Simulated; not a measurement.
# A series of single points on BN

System: BN (R3m, 2 atoms in the cell).
Method: DFT LDA+D3(BJ), scalar-relativistic, plane waves, PAW, PAW set soft_1, no spin polarisation.

The 8 runs differ only in the geometry, by a strain of the cell at fixed fractional positions. Against run 4, the strain is εxx = −0.32 η, εyy = −0.32 η and εzz = η. The structure derives from a Materials Project entry.

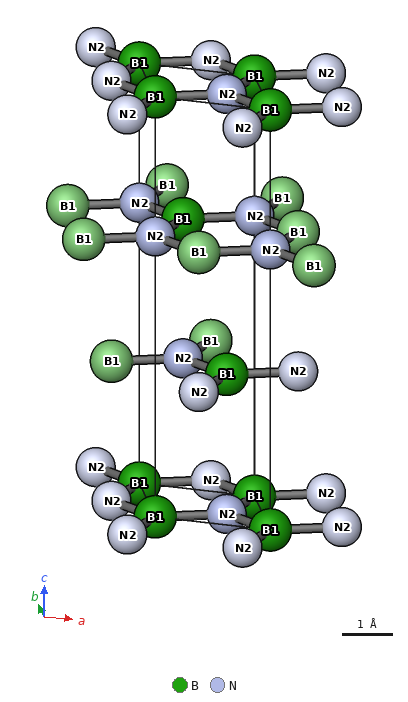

Figure 1. The structure of run 4 (ball-and-stick view of the cell 3 times as large as that of the calculation, set on its symmetry axes, seen at an oblique angle; neighbours outside the cell are drawn fainter; atoms are numbered from 1 in the order of the input).

## Input of run 4
```yaml
crystal:
  lattice:
    - [1.2502, 0.7218033065, 2.9143666667]
    - [-1.2502, 0.7218033065, 2.9143666667]
    - [0.0, -1.4436066131, 2.9143666667]
  atoms:
    - { symbol: B, position: [3.6911e-05, 3.6911e-05, 3.6911e-05] }
    - { symbol: "N", position: [0.332396089, 0.332396089, 0.332396089] }
basis:
  ecutwfc: 520.0
kpoints:
  mp_grid: { grid: [12, 12, 12] }
hamiltonian:
  xc: lda
  pseudopotentials: { kind: paw, paw: { folder: soft_1 } }
  dispersion: d3bj
scf:
  occupations: { method: gaussian, width: 0.05 }
output:
  forces: true
  stress: true
  eigenvalues: true
```

Command:
```bash
dft run input.yaml --threads 1 --pin off --max-ram 2048MiB --backend cpu --events-out ev --progress --plain --runs-dir out
```

Run 5 differs from it as follows:
```diff
-    - [1.2502, 0.7218033065, 2.9143666667]
-    - [-1.2502, 0.7218033065, 2.9143666667]
-    - [0.0, -1.4436066131, 2.9143666667]
+    - [1.2316, 0.7110645915, 3.0485]
+    - [-1.2316, 0.7110645915, 3.0485]
+    - [0.0, -1.4221291831, 3.0485]
```

## Results, with one run withheld

```csv
run,strain parameter η (%),"free energy per atom, from the lowest run given (meV)",pressure (GPa),gap on the mesh (eV)
1,−6.9073,65.42,−20.60,3.24
2,−4.6052,34.87,−15.96,3.40
3,−2.3042,13.10,−10.97,3.53
4,0.0000,0.00,−5.62,3.65
5,4.6021,?,?,?
6,6.9042,13.24,12.27,4.03
7,9.2052,35.45,18.92,4.15
8,11.5073,66.98,25.99,4.24
```

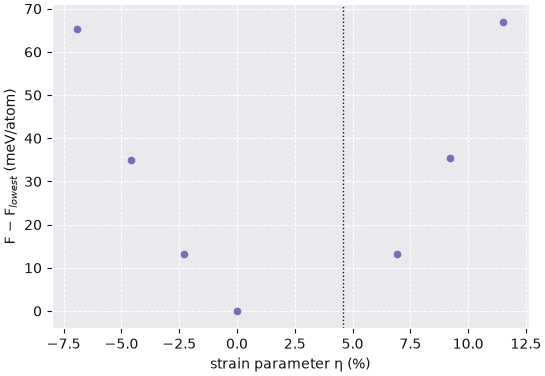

Figure 2. Free energy per atom of the runs given; the dotted line marks run 5.

Estimate the energy of run 5 from the others.

A cubic polynomial in the coordinate, fitted to the 7 runs given, misses them by at most 0.08 meV per atom. With x = η − 1.9714, it reads F = −4.4057 − 0.56148 x + 0.83232 x² + 0.0011695 x³ (meV per atom). At run 5 it gives −0.10 meV per atom, and the run itself gives 0.03. The fit has its minimum at η = 2.3085 %. The gap on the mesh goes, without turning, from 3.24 eV in run 1 to 4.24 eV in run 8; run 5 has 3.90 eV. These are gaps of this functional on this mesh, which can miss the band edges; they aren't the measured gap.

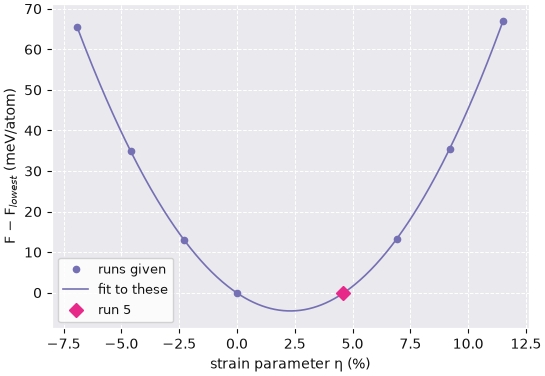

Figure 3. The fit and the withheld run.

## Output, shortened to warnings, some set-up lines, iterations and results (run 5)
```
Warning: [file] the record states the generating functional pbe (its physics header spells it `PBE`), which answers neither for hamiltonian.xc's functional nor for the lda family's — results may be inconsistent (PPs are generated against a specific XC)
Warning: [file] the record states the generating functional pbe (its physics header spells it `PBE`), which answers neither for hamiltonian.xc's functional nor for the lda family's — results may be inconsistent (PPs are generated against a specific XC)
Warning: the engine holds no damping parameters fitted to this dispersion correction and functional, so the run takes those fitted to pbe (hamiltonian.dispersion, under Limitations)
Basis set: ecut = 520 eV, 431 PW (Γ)
Symmetry: 6 space group operations
k-points: 189 of 1728 (time reversal used)
Initial density: superposition of atomic densities (chi_scale 0.1, normalization cell, long waves kept (reshape's long-wave potential 0.00 eV rms))
[...]
SCF iter   1: F=—  HF=-528.172006 eV  |F-HF|=—  |Δ(HF+E_count)|=         —  Δρ=1.60e-1  dr2=3.88e0  ethr=3.10e-3  ⟨swp⟩=4.2  Hψ=10140  notcnv=0
SCF iter   2: F=—  HF=-526.816930 eV  |F-HF|=—  |Δ(HF+E_count)|=    1.36e0  Δρ=7.39e-2  dr2=4.70e-1  ethr=3.10e-3  ⟨swp⟩=3.0  Hψ=5072  notcnv=0
SCF iter   3: F=—  HF=-526.676291 eV  |F-HF|=—  |Δ(HF+E_count)|=   1.41e-1  Δρ=2.37e-2  dr2=5.03e-2  ethr=3.10e-3  ⟨swp⟩=2.3  Hψ=3523  notcnv=0
SCF iter   4: F=—  HF=-526.663563 eV  |F-HF|=—  |Δ(HF+E_count)|=   1.27e-2  Δρ=9.45e-3  dr2=8.06e-3  ethr=6.29e-4  ⟨swp⟩=1.6  Hψ=2552  notcnv=0
SCF iter   5: F=—  HF=-526.661347 eV  |F-HF|=—  |Δ(HF+E_count)|=   2.22e-3  Δρ=1.63e-3  dr2=2.33e-4  ethr=1.01e-4  ⟨swp⟩=2.9  Hψ=2804  notcnv=0
SCF iter   6: F=—  HF=-526.661295 eV  |F-HF|=—  |Δ(HF+E_count)|=   5.27e-5  Δρ=2.02e-4  dr2=3.61e-6  ethr=2.91e-6  ⟨swp⟩=1.9  Hψ=2191  notcnv=0
SCF iter   7: F=—  HF=-526.661296 eV  |F-HF|=—  |Δ(HF+E_count)|=   8.42e-7  Δρ=1.07e-5  dr2=1.14e-8  ethr=1.25e-9  ⟨swp⟩=4.1  Hψ=8663  notcnv=0
SCF iter   8: F=-526.661296 eV  HF=-526.661296 eV  |F-HF|=2.27e-13  |Δ(HF+E_count)|=   3.37e-9  Δρ=9.45e-7  dr2=5.25e-11  ethr=1.42e-10  ⟨swp⟩=1.6  Hψ=4740  notcnv=0
SCF 1 converged in 8 iterations: F = -526.661296 eV  dr2 = 5.25e-11
SCF converged after 8 iterations
Free energy (F): -526.661296 eV
Harris-Foulkes:  -526.661296 eV  (|F-HF|=2.27e-13)
Internal energy: -526.661296 eV  (E = F + TS)
E sigma→0 (E₀):  -526.661296 eV
Fermi energy:    7.696278 eV
--- Per-component energies (eV) ---
  E_band       = -11.822558
  E_kinetic    = 183.552250
  E_local      = -293.513264  (includes V_loc(G=0)·N_el)
  E_nonlocal   = 45.475871
  E_hartree    = 95.931888
  E_xc         = -91.558721
  E_vxc        = -113.545847  (∫ρ·V_xc dr)
  E_paw        = -192.293123  (= ΣΔE_a)
  E_vpaw       = -25.655315  (= ΣTr[D̂ρ^β])
  E_aug_tail   = -0.000047  (compensation charges beyond the density's cutoff)
  E_ewald      = -274.058828
  E_disp       = -0.323200  (pairwise vdW)
  E_core_change = 0.125878  (= ΣΔE_core)
  E_smearing   = -0.000000  (= −TS)
  E_closure    = -0.000000  (closes the sum)
  Σ components = -526.661296   (vs F -526.661296, Δ=0.00e0)
--- Forces (eV/Å), atoms counted from 1 ---
  atom   1  B      0.00000000     0.00000000    -0.02817355
  atom   2  N      0.00000000    -0.00000000     0.02818698
  max |Σ_I F_I| component: 1.34e-5 eV/Å
--- Stress (GPa, compression-positive) ---
        9.647143       0.000000       0.000000
        0.000000       9.647143       0.000000
       -0.000000       0.000000      -1.346762
  P = ⅓ Tr σ = 5.9825 GPa (59.825 kbar)
```

Notes on the run: the PAW datasets were made with another functional; the dispersion correction has no parameters fitted for this combination and takes those fitted for PBE.

Time and hardware: 8 timed runs behind this (LDA+D3(BJ) single point; inputs of 2 atoms) took 3.4 to 4.6 s of wall time each (median 3.8 s), on one thread of AMD EPYC 7R43 (Zen 3). The hosts were shared, and the program was a development build.
